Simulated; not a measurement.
# Sn_Mg (+1) in a 64-atom cell of MgO (Fm-3m), part 2 of 2

One charge state (+1) of a substitutional impurity in MgO (Fm-3m), run in a cell of 64 host atoms with 1 Mg taken out and 1 Sn put in.

Plane-wave PAW DFT, PBEsol; relaxation and single points of a defect supercell at fixed charge in a uniform background.

So far: The structure; Relaxation, PBEsol.

### 3. Single point on the relaxed structure

Level of this step: plane-wave PAW DFT, PBEsol; single point of a charged defect supercell on the structure relaxed with PBEsol.

This run also reports how far each state near the gap is spread, and the spin density at the nuclei.

The input, qp1_M1.point/input.yaml:

```yaml
crystal:
  checkpoint: "../qp1_M1.relax_smeared.run"
  host: checkpoint
total_charge: 1
basis:
  ecutwfc: 420
  xc_grid: 2
hamiltonian:
  xc: pbesol
kpoints:
  mp_grid: { grid: [1, 1, 1] }
magnetization:
  spin_polarized: true
  initial_magnetization: 1
  spin_locking: { lock_magnetization: hard }
scf:
  occupations: { method: fermi_dirac, width: 0.01 }
  max_iter: 80
output:
  forces: true
  eigenvalues: true
  charged_corrections:
    epsilon: 3.25
    static_epsilon: 10.36
    defect_position: [0.5, 0.5, 0.5]
  eigenstates: { localisation: true }
  populations: true
  efg: {}
  band_densities: [{ bands: [v1, v1] }, { bands: [c1, c1] }]
  write_density: true
  write_potential: true
  volumetric_format: npy
checkpoint:
  read: "../qp1_M1.relax_smeared.run"
  write: "../qp1_M1.point.run"
  compress: false
  write_wavefunctions: false
  write_every: 100000
```

Run with:

```console
dft run input.yaml --threads 4 --pin off --max-ram 9420MiB --backend cpu --events-out ev --progress --plain --runs-dir out
```

Numbers of over 12 decimals in the logs are rounded to 6 here.

Output:

```text
[...]
Warning: at least one further symmetry operation maps every atom of the structure, as the run holds it, onto an atom to within 1.97e-5 (fractional), and is not used: to satisfy it, and what else the atoms miss by up to 2.00e-5, twice [...]
crystal.checkpoint: the structure is that of <dir>, a `relax` run, at its step 5: its result, under pbesol at a charge of 1 e; 64 atoms read, 0 with a starting moment; crystal.structure_sha256 for this input is
Sn: output.efg is read without spin–orbit coupling, which moves field gradients at and beside such atoms by some per cent and up to a factor of two; PAW files take it under magnetization.noncollinear and magnetization.spin_orbit
[...]
Crystal: 64 atoms, lattice volume = 598.645 Å³
Basis set: ecut = 420 eV, 11753 PW (Γ), exchange–correlation on 120×120×120 points (8 copies of the dense FFT grid, shifted against one another)
Bands: 322, of which v1, the nominal top of the filled ones, is band 258 counted from 1 (257 counted from 0)
Symmetry: 1 space group operations
[...]
k-points: 1
[...]
Stability of the state it starts from, as read at its close in the collinear treatment: not read negative (Ritz values of 1 − χ₀K, real part plus size of imaginary part, from 1.1 to 1.4, by its mixing steps under no symmetry); [...]
Starting moments: Σ|m| = 1 μB on 64 of 64 sites; this step starts from the density that it was given
[...]
SCF iter   1: F=—  HF=-83270.505350 eV  |F-HF|=—  |Δ(HF+E_count)|=         —  Δρ=9.87e-7 (↑9.87e-7 ↓9.84e-7)  dr2=1.68e-8  dr2_m=6.66e-11  M=1.000 μB ∫|m|=1.099 μB  β_m=0.30  ethr=1.02e-11  ⟨swp⟩=4.0  Hψ=1589  notcnv=0
[...]
SCF iter   2: F=-83270.505350 eV  HF=-83270.505350 eV  |F-HF|=8.15e-10  |Δ(HF+E_count)|=   2.58e-9  Δρ=4.55e-7 (↑4.53e-7 ↓4.55e-7)  dr2=3.63e-9  dr2_m=2.90e-11  M=1.000 μB ∫|m|=1.099 μB  ethr=3.26e-12  ⟨swp⟩=6.0  Hψ=2657  notcnv=0
SCF 1 converged in 2 iterations: F = -83270.505350 eV  dr2 = 3.63e-9
[...]
SCF converged after 2 iterations
[...]
Magnetization: 1.0000 μB (258.0000 up, 257.0000 down)
Absolute magnetization: 1.0531 μB (∫|ρ↑−ρ↓|, with the PAW one-centre terms)
[...]
Per-site moments (μB) at R_I (Å): [(0.00107654, 0.869322), (0.000690387, 0.865877), (0.000690401, 0.865875), [... 61 left out ...]
Free energy (F): -83270.505350 eV
[...]
Internal energy: -83270.505350 eV  (E = F + TS)
E sigma→0 (E₀):  -83270.505350 eV
Fermi energy:    11.673499 (↑ 12.612021, ↓ 10.065462) eV
[...]
--- Forces (eV/Å), atoms counted from 1 ---
  atom   1  Mg     0.00035088     0.00055566    -0.00069021
  atom   2  Mg     0.00013582    -0.00000904    -0.00036761
  [... 9 atoms left out ...]
  atom  12  Mg     0.00034301     0.00033393     0.00016918
  [... 6 atoms left out ...]
  atom  19  Mg    -0.00027081     0.00013851    -0.00048697
  [... 11 atoms left out ...]
  atom  31  O     -0.00042983    -0.00017292    -0.00000260
  [... 2 atoms left out ...]
  atom  34  Mg     0.00013819     0.00023575     0.00017591
  [... 11 atoms left out ...]
  atom  46  O      0.00016472    -0.00075906     0.00020802
  [... 6 atoms left out ...]
  atom  53  O     -0.00042527     0.00026694     0.00039349
  [... 3 atoms left out ...]
  atom  57  Sn     0.00007562     0.00025262    -0.00074511
  [... 3 atoms left out ...]
  atom  61  O     -0.00036445     0.00025100     0.00089695
  atom  62  O      0.00018635     0.00067584    -0.00013525
  atom  63  O      0.00109499    -0.00016197     0.00008017
  [... 1 atom left out ...]
  max |Σ_I F_I| component: 1.41e-5 eV/Å
--- PAW observables at the nuclei: V_zz in 10²¹ V/m², potentials from the cell's mean, atoms counted from 1 ---
  [... 22 lines on atoms farther from the defect left out ...]
  atom  12  Mg V_zz =    +0.299385   η = 0.8789   by run symmetry: allowed
            electrostatic potential = -1104.910066 V   contact ρ = 7762.083645 e/Å³   contact ρ_s (e/Å³): all electrons +0.097025, valence +0.095111
  [... 12 lines on atoms farther from the defect left out ...]
  atom  19  Mg V_zz =    +0.299521   η = 0.8827   by run symmetry: allowed
[...]
atom  31  O  V_zz =    +3.276512   η = 0.0001   by run symmetry: allowed
[...]
atom  34  Mg V_zz =    +0.299358   η = 0.8799   by run symmetry: allowed
[...]
atom  46  O  V_zz =    +3.277022   η = 0.0003   by run symmetry: allowed
[...]
atom  53  O  V_zz =    +3.275894   η = 0.0000   by run symmetry: allowed
[...]
atom  57  Sn V_zz =    +0.001388   η = 0.3803   by run symmetry: allowed
[...]
atom  61  O  V_zz =    +3.277181   η = 0.0001   by run symmetry: allowed
[...]
atom  62  O  V_zz =    +3.276257   η = 0.0003   by run symmetry: allowed
[...]
atom  63  O  V_zz =    +3.276734   η = 0.0002   by run symmetry: allowed
[...]
--- Charged-cell corrections in eV (Makov–Payne, q = +1.000 e, ε = 3.250 of the electrons, 10.360 with the ions) ---
[...]
E_corr1          = +0.745796  (monopole, q²α_M/2εL)
  F Makov-Payne    = n/a  (the rows are of the electrons' constant alone; dft place-levels tells what screens the charge)
[...]
--- Band table (eV) ---
[...]
--- Löwdin populations: 64 sites ---
  site symbol       q [e]    m [muB]
     0     Mg      8.4732     0.0039
     1     Mg      8.4726     0.0025
  [... 9 atoms left out ...]
    11     Mg      8.4623     0.0061
  [... 6 atoms left out ...]
    18     Mg      8.4623     0.0061
  [... 11 atoms left out ...]
    30      O      7.1978     0.0662
  [... 2 atoms left out ...]
    33     Mg      8.4623     0.0061
  [... 11 atoms left out ...]
    45      O      7.1978     0.0662
  [... 6 atoms left out ...]
    52      O      7.1978     0.0662
  [... 3 atoms left out ...]
    56     Sn     12.8995     0.3096
  [... 3 atoms left out ...]
    60      O      7.1978     0.0662
    61      O      7.1978     0.0662
    62      O      7.1978     0.0662
  [... 1 atom left out ...]
  spilling = 0.009006 (of n_electrons = 515.000000)
--- Band densities, each state counted as filled ---
  window                                       electrons  max residual (eV)  cut levels
  bands: [v1, v1]                    1.000000 + 1.000000             2.3e-5           0
  bands: [c1, c1]                    1.000000 + 1.000000             1.9e-5           0
```

It took 15 s on 4 threads of Arm Neoverse V1, shared host; peak memory 1.3 GiB.

States next to the filling edge at the first k-point, on the run's own zero (eigenstates.tsv). The participation number counts the atoms that a state is spread over, of 64; bands count from 0.

| spin | band | energy (eV) | occupation | participation | largest share on | share |
| --- | --- | --- | --- | --- | --- | --- |
| down | 251 | 7.768 | 1.00 | 9.6 | O6 | 0.13 |
| down | 252 | 7.778 | 1.00 | 10.0 | O13 | 0.19 |
| down | 253 | 7.778 | 1.00 | 9.9 | O6 | 0.15 |
| down | 254 | 8.323 | 1.00 | 32.0 | O5 | 0.05 |
| down | 255 | 8.323 | 1.00 | 32.2 | O6 | 0.05 |
| down | 256 | 8.323 | 1.00 | 32.4 | O7 | 0.05 |
| down | 257 | 11.797 | 0.00 | 11.8 | Sn57 | 0.22 |
| down | 258 | 13.756 | 0.00 | 38.8 | Sn57 | 0.10 |
| down | 259 | 15.222 | 0.00 | 18.1 | Sn57 | 0.16 |
| down | 260 | 15.222 | 0.00 | 17.2 | Sn57 | 0.16 |
| down | 261 | 15.222 | 0.00 | 18.1 | Sn57 | 0.16 |
| up | 252 | 7.773 | 1.00 | 9.9 | O13 | 0.20 |
| up | 253 | 7.773 | 1.00 | 9.9 | O6 | 0.15 |
| up | 254 | 8.312 | 1.00 | 31.5 | O5 | 0.05 |
| up | 255 | 8.312 | 1.00 | 31.8 | O6 | 0.05 |
| up | 256 | 8.312 | 1.00 | 32.1 | O7 | 0.05 |
| up | 257 | 11.550 | 1.00 | 10.5 | Sn57 | 0.24 |
| up | 258 | 13.674 | 0.00 | 44.9 | Sn57 | 0.09 |
| up | 259 | 15.063 | 0.00 | 15.9 | Sn57 | 0.18 |
| up | 260 | 15.063 | 0.00 | 15.3 | Sn57 | 0.18 |
| up | 261 | 15.063 | 0.00 | 16.0 | Sn57 | 0.18 |
| up | 262 | 16.046 | 0.00 | 50.3 | O8 | 0.03 |

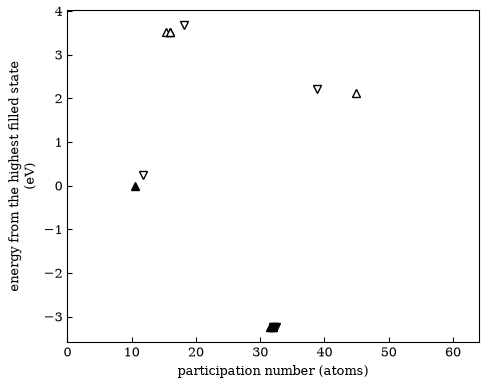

States next to the filling edge at the first k-point: energy against spread. Filled marks are occupied, open marks empty; triangles up and down are the spins.

Under PBEsol at the zone centre alone, the highest filled state is spin up, spread over 10 of 64 atoms, and the lowest empty one, 0.25 eV above it, is spin down, spread over 12 of 64 atoms.

Valence electrons by atom (Löwdin), nearest atoms first, with the excess over far atoms of the same element, which can also hold differences between inequivalent host sites (the log counts sites from 0):

| atom | distance from the centre (Å) | electrons | excess |
| --- | --- | --- | --- |
| Sn57 | 0.01 | 12.900 | - |
| O31 | 2.16 | 7.198 | -0.177 |
| O53 | 2.16 | 7.198 | -0.177 |
| O46 | 2.16 | 7.198 | -0.177 |
| O62 | 2.16 | 7.198 | -0.177 |
| O61 | 2.17 | 7.198 | -0.177 |
| O63 | 2.17 | 7.198 | -0.177 |
| Mg19 | 3.04 | 8.462 | -0.011 |

The largest moments in the atoms' spheres: Sn57 0.13, O31 0.07, O53 0.07, O46 0.07, O62 0.07, O61 0.07 μB.

Isotropic hyperfine couplings from the contact spin densities (Fermi contact term with core polarisation, no dipolar part), the largest:

| atom | isotope | distance from the centre (Å) | contact spin density (e/Å³) | A (MHz) |
| --- | --- | --- | --- | --- |
| Sn57 | 119Sn | 0.01 | 74.7 | -18558.4 |
| O31 | 17O | 2.16 | 1.40 | -125.7 |
| O62 | 17O | 2.16 | 1.40 | -125.7 |
| O46 | 17O | 2.16 | 1.40 | -125.7 |
| O53 | 17O | 2.16 | 1.40 | -125.7 |
| O61 | 17O | 2.17 | 1.40 | -125.6 |
| O63 | 17O | 2.17 | 1.40 | -125.6 |
| Mg25 | 25Mg | 4.21 | 0.698 | -28.3 |
| Mg41 | 25Mg | 4.21 | 0.698 | -28.3 |
| Mg49 | 25Mg | 4.21 | 0.698 | -28.3 |

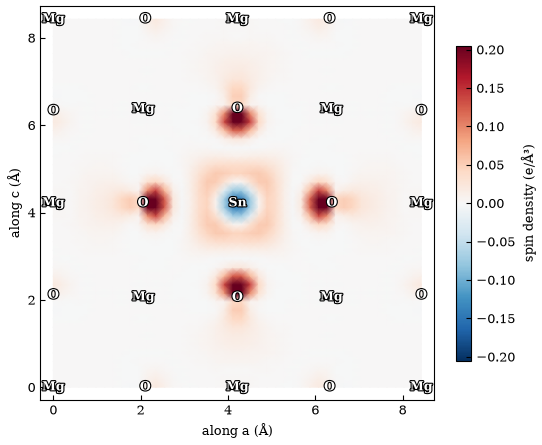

Spin density in the ac plane at fractional y = 0.500, through the centre, with atoms of Mg and O and Sn within 0.45 Å of it.

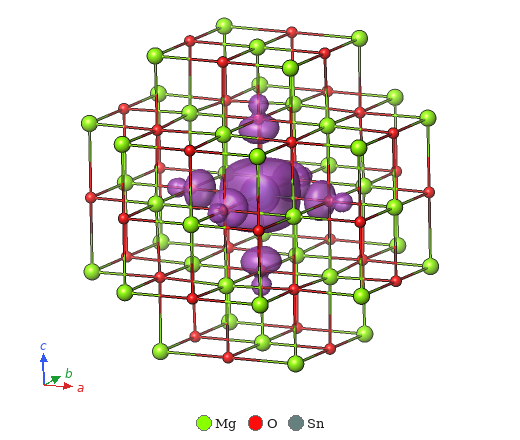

Surfaces of spin density = ±0.025 e/Å³, which hold about 50 % of the integral of its size. The two colours are the two signs. Atoms within 5.5 Å of the centre are drawn.

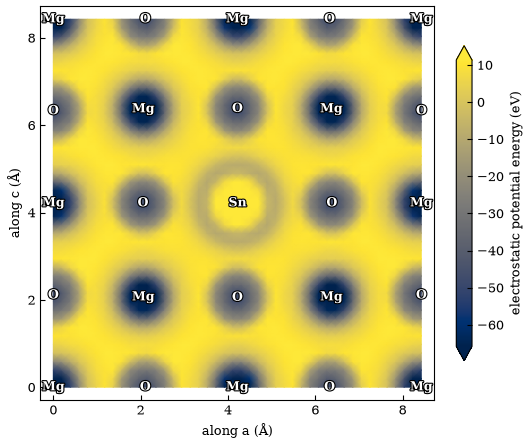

Electrostatic potential energy in the ac plane at fractional y = 0.500, through the centre, with atoms of Mg and O and Sn within 0.45 Å of it. With pseudopotentials it is smooth inside the atoms' cores, unlike the true potential.

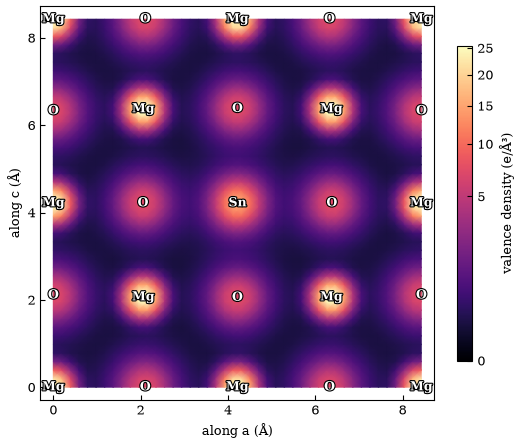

Valence density in the ac plane at fractional y = 0.500, through the centre, with atoms of Mg and O and Sn within 0.45 Å of it. It is the smooth field of the valence electrons, not physical close to the nuclei. The colour scale is stretched toward low values.

From the caveats of place-levels on the PBEsol run of this state at the zone centre alone, each cut to its opening words:

- charge +1 (1 μB): it parts from the run at its places by a charge that spreads by about 1.6 Å along one vector (1.5 Å or more is wide), by the spins about the atoms, where the [...]
- charge +1 (1 μB): its only k-point is the zone centre, where a defect's energies can be off by tenths of an eV or more

### 4. What came out

```yaml
charge: +1
total_moment: 1.00 μB, locked in the input
energy_gained_in_the_first_finished_relaxation_of_this_state_as_set_up: 1.53 eV, from the randomly displaced start
largest_displacement_from_the_ideal_sites: 0.07 Å
neighbours_of_sn57: O 2.16, O 2.16, O 2.16, O 2.16, O 2.16, O 2.16 Å
correction_by_place_levels_image_charge_and_alignment_pbesol: 0.59 eV
move_of_sn57_off_its_site: 0.00 Å
highest_filled_state_at_the_first_k_point: spin up, spread over 10 of 64 atoms
lowest_empty_state_at_the_first_k_point: 0.25 eV above it, spin down, spread over 12 of 64 atoms
largest_moment_in_an_atom_s_sphere: 0.13 μB on Sn57
largest_contact_hyperfine_coupling: -18558 MHz (119Sn, Sn57)
```

In words: At charge +1 the cell relaxes by 1.53 eV from its start (a figure that depends in part on that start) in its first finished relaxation; after the last one (PBEsol) atoms stand up to 0.07 Å from the ideal sites; at the first k-point the highest filled state is spread over 10 of 64 atoms and the lowest empty one lies 0.25 eV above it. place-levels (PBEsol) holds charge +1 at 1 μB, and puts (+1/0) at 2.88 eV above the valence top, with a gap of 4.61 eV. The energy fell by 1.530 eV from the randomly displaced start; against the sites as typed, Mg59 ends farthest off, by 0.07 Å, once the mean shift is taken out. Against a neutral run at the same places, place-levels reads the difference in charge as wide (1.62 Å where it is widest against the cell, wide from 1.46 Å); the carrier so read can be that of either run. Keep in mind: sampling at the zone centre alone can move energies of charged and open-shell states by tenths of an eV or more in cells of this size; the images are only 8.4 Å apart; PBEsol makes the gap too small and tends to spread out bound carriers; spin–orbit coupling, which can matter with heavy atoms, is left out.

[Logs are printed without paths, hosts, clocks, repeated set-up lines and the standing remarks that a program may print on its own settings, such as how far it seeks lower states.]

[Hosts, paths, dates, database ids (printed as entryN), source tags and the programs' standing remarks are cut or masked in the printed files.]

[A defect's name tells the site on which it was built; relaxed atoms can leave that site.]

[For some hosts the program warned that the k-mesh of the response run may be too coarse for force constants and the static dielectric constant; such warnings are not shown here.]
